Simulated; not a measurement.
# LiTaO3 (R3c): G0W0 on DFT+U starts

Wanted: the sensitivity of G0W0 for LiTaO3 (R3c) to the U on Ta d.

Program: an electronic-structure code. Level of theory: G0W0 on a series of starts, plane waves, PAW. Results are calculated unless marked as measured.

### 1. The starting structure

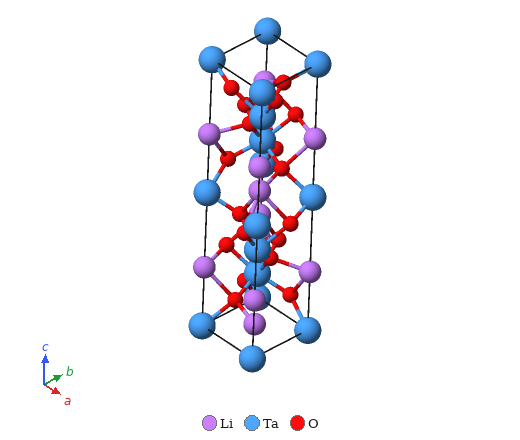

The cell as given, slightly off an axis (lithium purple, tantalum blue, oxygen red). This picture shows the conventional cell, with its axes. Bonds to atoms that aren't drawn are left out. Some periodic images of atoms are drawn too.

The cell and positions come from the Crystallography Open Database and are kept as given unless a step says otherwise. Spin-orbit coupling is left out unless a step names it.

### 2. Start PBE

G0W0 replaces the xc potential by the self-energy, built once from these orbitals. Only a window of levels is corrected, while the sums run over the empty bands that the input names. This step takes PAW set soft_1 files.

This step: G0W0 on PBE, plane waves, PAW; PAW set soft_1.

input.yaml

```yaml
crystal:
  lattice:
    - [2.577, 1.4878316437, 4.5943333333]
    - [-2.577, 1.4878316437, 4.5943333333]
    - [0.0, -2.9756632874, 4.5943333333]
  atoms:
    - { symbol: Li, position: [0.2808, 0.2808, 0.2808] }
    - { symbol: Li, position: [0.7808, 0.7808, 0.7808] }
    - { symbol: Ta, position: [0.0009, 0.0009, 0.0009] }
    - { symbol: Ta, position: [0.5009, 0.5009, 0.5009] }
    - { symbol: O, position: [0.11927, 0.3637, 0.72643] }
    - { symbol: O, position: [0.72643, 0.11927, 0.3637] }
    - { symbol: O, position: [0.3637, 0.72643, 0.11927] }
    - { symbol: O, position: [0.22643, 0.8637, 0.61927] }
    - { symbol: O, position: [0.8637, 0.61927, 0.22643] }
    - { symbol: O, position: [0.61927, 0.22643, 0.8637] }
kpoints:
  mp_grid: { grid: [4, 4, 4] }
hamiltonian:
  xc: pbe
  pseudopotentials: { kind: paw, paw: { folder: soft_1 } }
scf:
  occupations: { method: fixed }
gw:
  n_empty_bands: 440
  ecut_chi: 150.0
  qp_bands: [v3, c3]
  qp_kpoints: band_edges
  screening: { model: contour_deformation }
```

Started as:

```console
> dft run input.yaml --threads 2 --pin off --max-ram 73728MiB --backend cuda --events-out ev --progress --plain --runs-dir out --devices 1 --max-vram 13GiB
```

Numbers of over 12 decimals in the logs are rounded to 6 here.

Output:

```text
GPUs: using 1 of 1 available (devices: 1).
Engine: dft, x86_64-unknown-linux-gnu
Pseudopotentials: kind: paw
Pseudopotential: Li, paw, valence charge 3, recommended cutoff 420 eV (normal), soft_1/Li.paw
Pseudopotential: Ta, paw, valence charge 13, recommended cutoff 420 eV (normal), soft_1/Ta.paw
Pseudopotential: O, paw, valence charge 6, recommended cutoff 420 eV (normal), soft_1/O.paw
Functional definition: PBE
  parameter kappa = 0.804
  parameter beta = 0.066725
  exchange = pbe_x(kappa = kappa, mu = beta*pi^2/3)
  correlation = pbe_c(beta = beta)
device memory: the entry about to start is reckoned to put 1.7 GiB on a device that reports 52.8 GiB free (of which the cap on the GPU budget leaves the run 13.0 GiB)
GPU FFT provider: cuFFT
GPU libraries: cuBLAS 13.8.2, cuFFT 12.4.0, cuSOLVER 12.3.4
Crystal: 10 atoms, lattice volume = 105.692 Å³
Basis set: ecut = 420 eV, 2079 PW (Γ)
Bands: 44, of which v1, the nominal top of the filled ones, is band 34 counted from 1 (33 counted from 0)
Symmetry: 6 space group operations
Space group: R3c (ITA 161), of the structure as read, at distance tolerance 4.7e-5 Å
k-points: 13 of 64 (time reversal used)
Non-local potential: Li, projectors of the file, l = 0: 3, l = 1: 2, l = 2: 1
Non-local potential: Ta, projectors of the file, l = 0: 3, l = 1: 2, l = 2: 2, l = 3: 1
Non-local potential: O, projectors of the file, l = 0: 2, l = 1: 2, l = 2: 1
PAW form: soft (Blöchl's): semilocal exchange-correlation on the pseudo side does not see the compensation charge
PAW one-centre angular grid: Li, 110 points (default); XC on 96 Gauss nodes
PAW one-centre angular grid: Ta, 590 points (default); XC on 64 Gauss nodes
PAW one-centre angular grid: O, 110 points (default); XC on 64 Gauss nodes
Initial density: superposition of atomic densities (chi_scale 0.1, normalization cell, long waves kept (reshape's long-wave potential 0.00 eV rms))
Initial wavefunctions: pseudopotential atomic-orbital guess
GPU buffer pool allocated for 64000 grid points (all kernels)
GPU transforms: local potential and band sums: pruned to the plane-wave sphere, on 40×40×40
Functional: x = pbe(κ = 0.804, μ = 0.219515), c = pbe(β = 0.066725)
SCF iter   1: F=—  HF=-23693.424756 eV  |F-HF|=—  |Δ(HF+E_count)|=         —  Δρ=7.11e-2  dr2=4.41e0  ethr=3.10e-3  ⟨swp⟩=4.0  Hψ=2012  notcnv=0  defer=60
preconditioner: auto → Resta (q_TF=auto, 2.535 Å⁻¹)  ε∞=4.8  [insulator: Δε(μ)=4.406 eV  Ē_g=12.879 eV  n_scr=26 (ndim 8)  ℏωp=25.0 eV  f_vac=0.000  ε∞_Penn≈4.8]
SCF iter   2: F=—  HF=-23692.786778 eV  |F-HF|=—  |Δ(HF+E_count)|=   6.38e-1  Δρ=3.50e-2  dr2=7.35e-1  ethr=3.10e-3  ⟨swp⟩=2.2  Hψ=999  notcnv=0  defer=78
SCF iter   3: F=—  HF=-23692.769873 eV  |F-HF|=—  |Δ(HF+E_count)|=   1.69e-2  Δρ=1.65e-2  dr2=2.41e-1  ethr=1.08e-3  ⟨swp⟩=2.0  Hψ=777  notcnv=0  defer=103
SCF iter   4: F=—  HF=-23692.787127 eV  |F-HF|=—  |Δ(HF+E_count)|=   1.73e-2  Δρ=2.74e-3  dr2=6.74e-3  ethr=3.55e-4  ⟨swp⟩=2.9  Hψ=978  notcnv=0  defer=104
SCF iter   5: F=—  HF=-23692.793231 eV  |F-HF|=—  |Δ(HF+E_count)|=   6.10e-3  Δρ=5.15e-4  dr2=4.01e-4  ethr=9.91e-6  ⟨swp⟩=2.0  Hψ=784  notcnv=0  defer=104
SCF iter   6: F=—  HF=-23692.793680 eV  |F-HF|=—  |Δ(HF+E_count)|=   4.49e-4  Δρ=1.13e-4  dr2=1.68e-5  ethr=5.89e-7  ⟨swp⟩=2.0  Hψ=934  notcnv=0  defer=85
SCF iter   7: F=—  HF=-23692.793704 eV  |F-HF|=—  |Δ(HF+E_count)|=   2.38e-5  Δρ=2.83e-5  dr2=8.96e-7  ethr=2.47e-8  ⟨swp⟩=2.1  Hψ=869  notcnv=0  defer=50
SCF iter   8: F=-23692.793706 eV  HF=-23692.793706 eV  |F-HF|=4.20e-8  |Δ(HF+E_count)|=   1.42e-6  Δρ=5.99e-6  dr2=3.40e-8  ethr=1.47e-10  ⟨swp⟩=11.3  Hψ=2212  notcnv=0
SCF 1 converged in 8 iterations: F = -23692.793706 eV  dr2 = 3.40e-8
[...]
device memory: the entry about to start is reckoned to put 2.1 GiB on a device that reports 52.8 GiB free (of which the cap on the GPU budget leaves the run 13.0 GiB)
NSCF: frozen V_eff on 13 k-points
[...]
device memory: the entry about to start is reckoned to put 4.4 GiB on a device that reports 52.8 GiB free (of which the cap on the GPU budget leaves the run 13.0 GiB)
NSCF: frozen V_eff on 13 k-points
G₀W₀ screening: q 1/13
[... further progress lines ...]
device memory: the entry about to start is reckoned to put 0.7 GiB on a device that reports 50.3 GiB free (of which the cap on the GPU budget leaves the run 13.0 GiB)
NSCF: frozen V_eff on 1 k-points
device memory: the entry about to start is reckoned to put 0.7 GiB on a device that reports 50.3 GiB free (of which the cap on the GPU budget leaves the run 13.0 GiB)
NSCF: frozen V_eff on 1 k-points
device memory: the entry about to start is reckoned to put 0.7 GiB on a device that reports 50.3 GiB free (of which the cap on the GPU budget leaves the run 13.0 GiB)
NSCF: frozen V_eff on 1 k-points
SCF converged after 8 iterations
Free energy (F): -23692.793706 eV
Harris-Foulkes:  -23692.793706 eV  (|F-HF|=4.20e-8)
Internal energy: -23692.793706 eV  (E = F + TS)
E sigma→0 (E₀):  -23692.793706 eV
Fermi energy:    7.602100 eV
--- Per-component energies (eV) ---
  E_band       = -594.117077
  E_kinetic    = 1824.003518
  E_local      = -3994.780695  (includes V_loc(G=0)·N_el)
  E_nonlocal   = 257.660452
  E_hartree    = 1429.907936
  E_xc         = -1089.230898
  E_vxc        = -1037.358235  (∫ρ·V_xc dr)
  E_paw        = -17635.934338  (= ΣΔE_a)
  E_vpaw       = -503.463433  (= ΣTr[D̂ρ^β])
  E_aug_tail   = 0.005275  (compensation charges beyond the density's cutoff)
  E_ewald      = -4484.424955
  E_smearing   = -0.000000  (= −TS)
  E_closure    = -0.000000  (closes the sum)
  Σ components = -23692.793706   (vs F -23692.793706, Δ=0.00e0)
--- Band table (eV; the first three rows and the last of 13) ---
  k-point 0: bands = [... 30 lower, 7.1313, 7.2534, 7.6021, 7.6021, 11.5435, 11.5435, 11.8852, 13.5839, ... 6 higher]
  k-point 1: bands = [... 30 lower, 7.2116, 7.2704, 7.4366, 7.5451, 11.8096, 11.8537, 12.2561, 13.4928, ... 6 higher]
  k-point 2: bands = [... 30 lower, 7.2720, 7.2720, 7.3792, 7.3792, 12.3249, 12.3249, 12.9902, 12.9902, ... 6 higher]
  k-point 12: bands = [... 30 lower, 7.3241, 7.3241, 7.3241, 7.3241, 12.8998, 12.8998, 13.1870, 13.1870, ... 6 higher]
--- G₀W₀: contour deformation, 6 samples at zero and on the imaginary axis and 1 off it, 64 q-points, 440 empty bands' worth ---
  eigenvalues of the whole cell's RPA ε∞ on this k-mesh (on a slab, of 1 + 4πα/V) = 4.7329, 4.7329, 4.8138; static W/v taken at q = 0 is 0.210144
  gw.qp_kpoints: band_edges: 13 of 13 stored k-points solved, in 1 pass; an edge of the gap read off the rows below is read off those points alone
    ik  band        ε_KS         Σx   Σc(E_QP)       V_xc       Z   E_QP_lin       E_QP  E_QP is
     0    32      7.2534   -26.0033     4.3141   -20.9946  0.7501     6.5517     6.5588  root
     0    33      7.6021   -26.0353     4.5258   -20.8372  0.7450     6.9229     6.9297  root
     0    34      7.6021   -26.0353     4.5258   -20.8372  0.7450     6.9229     6.9297  root
     0    35     11.5435   -13.6341    -4.6608   -19.1255  0.7976    12.3818    12.3740  root
     0    36     11.5435   -13.6341    -4.6608   -19.1255  0.7976    12.3818    12.3740  root
     0    37     11.8852   -13.9339    -4.5893   -19.3567  0.7921    12.7270    12.7188  root
     1    32      7.2704   -25.8417     4.5460   -20.5757  0.7445     6.5421     6.5504  root
     1    33      7.4366   -25.6918     4.5719   -20.4225  0.7419     6.7314     6.7391  root
     1    34      7.5451   -25.9770     4.5480   -20.7514  0.7437     6.8604     6.8675  root
     1    35     11.8096   -13.9395    -4.6550   -19.4441  0.7936    12.6676    12.6591  root
     1    36     11.8537   -13.7537    -4.6587   -19.2616  0.7939    12.7114    12.7029  root
     1    37     12.2561   -14.2563    -4.7034   -19.8462  0.7869    13.1528    13.1426  root
     2    32      7.2720   -25.9175     4.6021   -20.5957  0.7438     6.5440     6.5523  root
     2    33      7.3792   -25.7567     4.5834   -20.4733  0.7416     6.6714     6.6793  root
[...]
12    33      7.3241   -25.7416     4.5810   -20.4519  0.7420     6.6073     6.6154  root
    12    34      7.3241   -25.7416     4.5810   -20.4519  0.7420     6.6073     6.6154  root
    12    35     12.8998   -13.8800    -4.9356   -19.7099  0.7805    13.8058    13.7940  root
    12    36     12.8998   -13.8800    -4.9356   -19.7099  0.7805    13.8058    13.7940  root
    12    37     13.1870   -15.0251    -4.9661   -20.9805  0.7703    14.1921    14.1762  root
```

It took 43 s on 1 × NVIDIA H100 80GB HBM3 (shared by 6 runs) with 2 threads of AMD EPYC 7R13 (Zen 3), shared host; peak memory 1.7 GiB.

Numbers from this step:

```
bands summed                                 : 474
RPA ε∞ on this mesh (eigenvalues)            : 4.733, 4.733, 4.814
plane waves in the screening matrix          : 453
q-points in the mesh                         : 64
G0W0 gap on the mesh                         : 5.444 eV
k of the valence top                         : 0, 0, 0
k of the conduction bottom                   : 0, 0, 0
starting gap on the mesh                     : 3.941 eV
Z at the valence top                         : 0.7450
Z at the conduction bottom                   : 0.7976
least direct G0W0 gap on the computed points : 5.444 eV
```

The gap on the mesh goes from 3.94 eV to 5.44 eV, a correction of +1.50 eV. Between the two edge states, bare exchange in place of the xc potential would open the gap by 10.69 eV, and correlation takes back 9.19 eV.

### 3. Start PBE+U(Ta-d,3)

A Hubbard term shifts the chosen shell in the start, and with it the screening and the orbitals.

This step: G0W0 on PBE+U, plane waves, PAW; PAW set soft_1.

Edit input.yaml of step 2 so:

```diff
@@ -20,2 +20,5 @@
   xc: pbe
+  hubbard:
+    projectors: ortho-atomic
+    sites: [{ species: Ta, l: d, u_eff: 3.0 }]
   pseudopotentials: { kind: paw, paw: { folder: soft_1 } }
```

Output:

```text
GPUs: using 1 of 1 available (devices: 1).
[...]
GPU FFT provider: cuFFT
GPU libraries: cuBLAS 13.8.2, cuFFT 12.4.0, cuSOLVER 12.3.4
Crystal: 10 atoms, lattice volume = 105.692 Å³
Basis set: ecut = 420 eV, 2079 PW (Γ)
Bands: 44, of which v1, the nominal top of the filled ones, is band 34 counted from 1 (33 counted from 0)
[... 1 set-up line left out ...]
[...]
k-points: 13 of 64 (time reversal used)
[...]
GPU buffer pool allocated for 64000 grid points (all kernels)
[...]
SCF iter   1: F=—  HF=-23687.584247 eV  |F-HF|=—  |Δ(HF+E_count)|=         —  Δρ=8.00e-2  dr2=5.88e0  ethr=3.10e-3  ⟨swp⟩=4.0  Hψ=2024  notcnv=0  defer=56
[...]
SCF iter   8: F=-23686.697363 eV  HF=-23686.697363 eV  |F-HF|=4.92e-8  |Δ(HF+E_count)|=   1.24e-6  Δρ=5.81e-6  dr2=3.23e-8  ethr=1.47e-10  ⟨swp⟩=10.3  Hψ=2514  notcnv=0
SCF 1 converged in 8 iterations: F = -23686.697363 eV  dr2 = 3.23e-8
[...]
Occupation matrices written to <dir>
[...]
0    32      7.3993   -26.0633     4.3224   -20.9368  0.7566     6.5863     6.5953  root
     0    33      7.7401   -26.0880     4.5316   -20.7949  0.7518     6.9704     6.9786  root
     0    34      7.7401   -26.0880     4.5316   -20.7949  0.7518     6.9704     6.9786  root
     0    35     12.0354   -13.4490    -4.6460   -18.4190  0.8010    12.3605    12.3594  root
     0    36     12.0354   -13.4490    -4.6460   -18.4190  0.8010    12.3605    12.3594  root
     0    37     12.3379   -13.6899    -4.5904   -18.6564  0.7961    12.7156    12.7141  root
     1    32      7.4043   -25.9014     4.5437   -20.5412  0.7516     6.5779     6.5878  root
     1    33      7.5818   -25.7699     4.5770   -20.3981  0.7492     6.7776     6.7870  root
[...]
12    34      7.4638   -25.8138     4.5831   -20.4249  0.7493     6.6483     6.6581  root
    12    35     13.2573   -13.6280    -4.8906   -19.0515  0.7867    13.7939    13.7903  root
    12    36     13.2573   -13.6280    -4.8906   -19.0515  0.7867    13.7939    13.7903  root
    12    37     13.5678   -14.8279    -4.9310   -20.3858  0.7766    14.2002    14.1946  root
[key lines of the parts left out:]
SCF converged after 8 iterations
Free energy (F): -23686.697363 eV
Fermi energy:    7.740101 eV
```

Wall time 42 s (1 × NVIDIA H100 80GB HBM3 (shared by 6 runs) with 2 threads); peak memory 1.7 GiB; 58 s of CPU time.

Numbers from this step:

* bands summed: 474
* RPA ε∞ on this mesh (eigenvalues): 4.455, 4.455, 4.509
* plane waves in the screening matrix: 453
* q-points in the mesh: 64
* G0W0 gap on the mesh: 5.381 eV
* k of the valence top: 0, 0, 0
* k of the conduction bottom: 0, 0, 0
* starting gap on the mesh: 4.295 eV
* Z at the valence top: 0.7518
* Z at the conduction bottom: 0.8010
* least direct G0W0 gap on the computed points: 5.381 eV

Against the run with 4×4×4 mesh, 440 empty bands, screening to 150 eV, PAW set soft_1 files on PBE, the gap moves by −0.06 eV, while the start moved by +0.35 eV.

### 4. Start PBE+U(Ta-d,6)

Edit input.yaml of step 3 so:

```diff
@@ -22,3 +22,3 @@
     projectors: ortho-atomic
-    sites: [{ species: Ta, l: d, u_eff: 3.0 }]
+    sites: [{ species: Ta, l: d, u_eff: 6.0 }]
   pseudopotentials: { kind: paw, paw: { folder: soft_1 } }
```

Output:

```text
GPUs: using 1 of 1 available (devices: 1).
[...]
GPU FFT provider: cuFFT
GPU libraries: cuBLAS 13.8.2, cuFFT 12.4.0, cuSOLVER 12.3.4
Crystal: 10 atoms, lattice volume = 105.692 Å³
Basis set: ecut = 420 eV, 2079 PW (Γ)
Bands: 44, of which v1, the nominal top of the filled ones, is band 34 counted from 1 (33 counted from 0)
[... 1 set-up line left out ...]
[...]
k-points: 13 of 64 (time reversal used)
[...]
1    33      7.7408   -25.8603     4.5792   -20.3726  0.7574     6.8209     6.8322  root
[...]
12    34      7.6168   -25.8952     4.5807   -20.3953  0.7575     6.6859     6.6976  root
    12    35     13.6876   -13.3078    -4.8397   -18.2379  0.7940    13.7782    13.7780  root
    12    36     13.6876   -13.3078    -4.8397   -18.2379  0.7940    13.7782    13.7780  root
    12    37     14.0280   -14.5996    -4.8949   -19.6646  0.7837    14.1985    14.1981  root
[key lines of the parts left out:]
SCF converged after 8 iterations
Free energy (F): -23680.801314 eV
Fermi energy:    7.891914 eV
```

It took 35 s on 1 × NVIDIA H100 80GB HBM3 (shared by 6 runs) with 2 threads; peak memory 1.7 GiB.

This step gave:

```
bands summed                                 : 474
RPA ε∞ on this mesh (eigenvalues)            : 4.180, 4.180, 4.212
plane waves in the screening matrix          : 453
G0W0 gap on the mesh                         : 5.312 eV
k of the valence top                         : 0, 0, 0
k of the conduction bottom                   : 0, 0, 0
starting gap on the mesh                     : 4.739 eV
least direct G0W0 gap on the computed points : 5.312 eV
```

Against the run with 4×4×4 mesh, 440 empty bands, screening to 150 eV, PAW set soft_1 files on PBE+U(Ta-d,3), the gap moves by −0.07 eV, while the start moved by +0.44 eV.

### 5. Start PBE+U(Ta-d,10)

Edit input.yaml of step 4 so:

```diff
@@ -22,3 +22,3 @@
     projectors: ortho-atomic
-    sites: [{ species: Ta, l: d, u_eff: 6.0 }]
+    sites: [{ species: Ta, l: d, u_eff: 10.0 }]
   pseudopotentials: { kind: paw, paw: { folder: soft_1 } }
```

Output:

```text
GPUs: using 1 of 1 available (devices: 1).
[...]
GPU FFT provider: cuFFT
GPU libraries: cuBLAS 13.8.2, cuFFT 12.4.0, cuSOLVER 12.3.4
Crystal: 10 atoms, lattice volume = 105.692 Å³
Basis set: ecut = 420 eV, 2079 PW (Γ)
Bands: 44, of which v1, the nominal top of the filled ones, is band 34 counted from 1 (33 counted from 0)
[... 1 set-up line left out ...]
[...]
k-points: 13 of 64 (time reversal used)
[...]
1    33      7.9709   -25.9988     4.5771   -20.3375  0.7694     6.8728     6.8867  root
[...]
12    34      7.8384   -26.0165     4.5698   -20.3522  0.7695     6.7297     6.7440  root
    12    35     14.3987   -12.7055    -4.7513   -16.8347  0.8056    13.7803    13.7766  root
    12    36     14.3987   -12.7055    -4.7513   -16.8347  0.8056    13.7803    13.7766  root
    12    37     14.7974   -14.2501    -4.8420   -18.4756  0.7943    14.1848    14.1809  root
[key lines of the parts left out:]
SCF converged after 9 iterations
Free energy (F): -23673.321226 eV
Fermi energy:    8.115332 eV
```

Elapsed: 27 s, on 1 × NVIDIA H100 80GB HBM3 (shared by 6 runs) with 2 threads; peak memory 1.7 GiB.

Numbers from this step:

| Property | Result |
| --- | --- |
| bands summed | 474 |
| RPA ε∞ on this mesh (eigenvalues) | 3.833, 3.833, 3.849 |
| plane waves in the screening matrix | 453 |
| G0W0 gap on the mesh | 5.221 eV |
| k of the valence top | 0, 0, 0 |
| k of the conduction bottom | 0, 0, 0 |
| starting gap on the mesh | 5.510 eV |
| least direct G0W0 gap on the computed points | 5.221 eV |

Against the run with 4×4×4 mesh, 440 empty bands, screening to 150 eV, PAW set soft_1 files on PBE+U(Ta-d,6), the gap moves by −0.09 eV, while the start moved by +0.77 eV.

### 6. The series

All with 4×4×4 mesh, 440 empty bands, screening to 150 eV, PAW set soft_1 files. Times are wall times on 1 × NVIDIA H100 80GB HBM3 (shared by 6 runs) with 2 threads of AMD EPYC 7R13 (Zen 3), shared host, good to a factor of about two.

```
U on Ta d (eV)  starting gap (eV)  G0W0 gap (eV)  shift (eV)  mean RPA ε∞  time
             0               3.94           5.44       +1.50         4.76  43 s
             3               4.30           5.38       +1.09         4.47  42 s
             6               4.74           5.31       +0.57         4.19  35 s
            10               5.51           5.22       −0.29         3.84  27 s
```

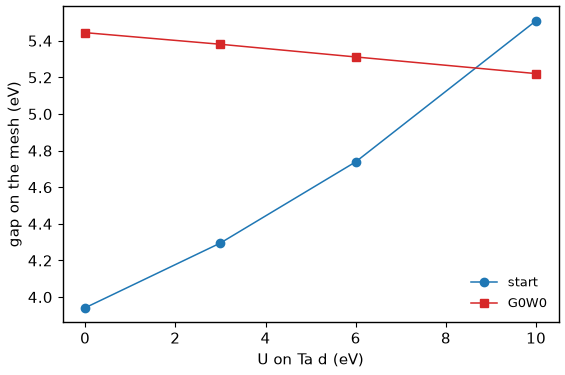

Starting and G0W0 gaps against the U on Ta d.

### 7. Outcome

```
PBE            : start 3.94 eV, G0W0 5.44 eV
PBE+U(Ta-d,3)  : start 4.30 eV, G0W0 5.38 eV
PBE+U(Ta-d,6)  : start 4.74 eV, G0W0 5.31 eV
PBE+U(Ta-d,10) : start 5.51 eV, G0W0 5.22 eV
known limits   : not at the basis limit; no spin-orbit coupling
```

In words: From 0 to 10 eV the starting gap changes by +1.57 eV and the G0W0 gap by −0.22 eV, while the mean ε∞ goes from 4.76 to 3.84. The correction changes sign near 8.66 eV, where start and G0W0 agree at about 5.25 eV. Bands and cutoff are finite, so the gap is not at the basis limit. The miss can reach some tenths of an eV and take either sign; the mesh is an error of its own. The many-body steps are scalar-relativistic: spin-orbit coupling is not in them.

[Paths, hosts, dates, memory and timing lines, banners, echoed tables and standing remarks are left out of the program output.]

[Logs are printed without paths, hosts, clocks, repeated set-up lines and the standing remarks that a program may print on its own settings, such as how far it seeks lower states.]

[Runs of the session that timed out or met a known fault of the program may be left out.]

[Cells called generated may have been cut or substituted from an entry of the Crystallography Open Database or the Materials Project.]

[Hosts, paths, dates, database ids (printed as entryN), source tags and the programs' standing remarks are cut or masked in the printed files.]
